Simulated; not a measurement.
C

Input

```
crystal:
  lattice:
    - [0.0, -1.7801161419, -1.7801161419]
    - [-1.7801161419, 0.0, -1.7801161419]
    - [1.7801161419, 1.7801161419, -3.5602322838]
  atoms:
    - { symbol: C, position: [0.75, 0.75, 0.75] }
    - { symbol: C, position: [0.25, 0.25, 0.25] }
    - { symbol: C, position: [0.375, 0.375, 0.875] }
    - { symbol: C, position: [0.875, 0.875, 0.375] }
basis:
  ecutwfc: 520.0
kpoints:
  mp_grid: { grid: [12, 12, 10] }
hamiltonian:
  xc: r2scan
scf:
  occupations: { method: gaussian, width: 0.05 }
output:
  forces: true
  stress: true
  eigenvalues: true
  write_density: true
  write_potential: true
  elf: true
  volumetric_format: npy
```

Launched as:

```sh
dft run input.yaml --threads 1 --pin off --max-ram 2048MiB --backend cpu --events-out ev --progress --plain --runs-dir out
```

Space group Fd-3m.

Theory: DFT r2SCAN, scalar-relativistic, plane waves, PAW.

The density is the valence pseudo-density of a PAW calculation; it isn't the true density close to the nuclei.

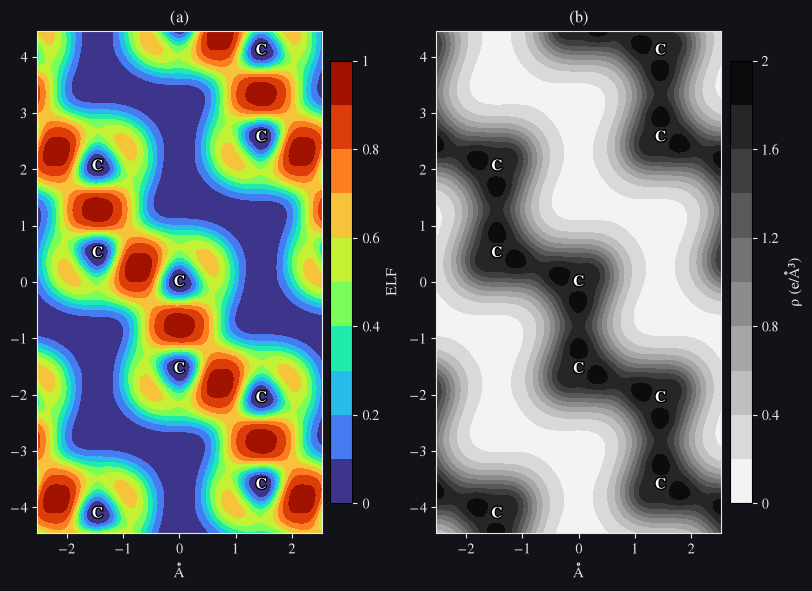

Figure 1. (a) electron localisation function; (b) valence electron density on the (11̄0) plane of the calculation cell.

**What do the fields say about this system?**

- Atoms in the plane: C.
- C–C (1.54 Å): the density is about 1.7 e/Å³ at the midpoint; the ELF peaks at about 0.95 between the atoms: a shared electron pair.
- Between the atoms the lowest density in this plane is 0.09 e/Å³.

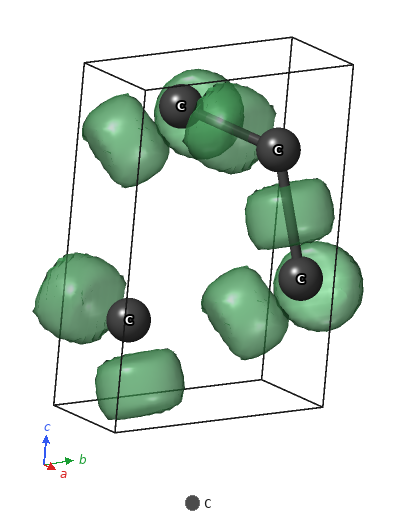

Figure 2. Isosurface of the ELF at 0.7 (green), seen slightly off an axis. Core shells and regions of very low density are left out. Sticks mark near contacts.

**Describe the localisation domains.**

The ELF exceeds this value in eight regions between bonded C–C atoms (shared pairs), counted in one cell of 4 atoms. Regions shared between cells count once.

**Does the calculation make it a metal, or give it a gap?**

It is gapped, with a Kohn–Sham gap of 4.4 eV on the k-point mesh, an upper bound to the gap of this method.

The r2SCAN single point behind this (4 atoms in its input) took 14 s of wall time on one thread of Arm Neoverse V2. The host was shared, and the program was a development build.
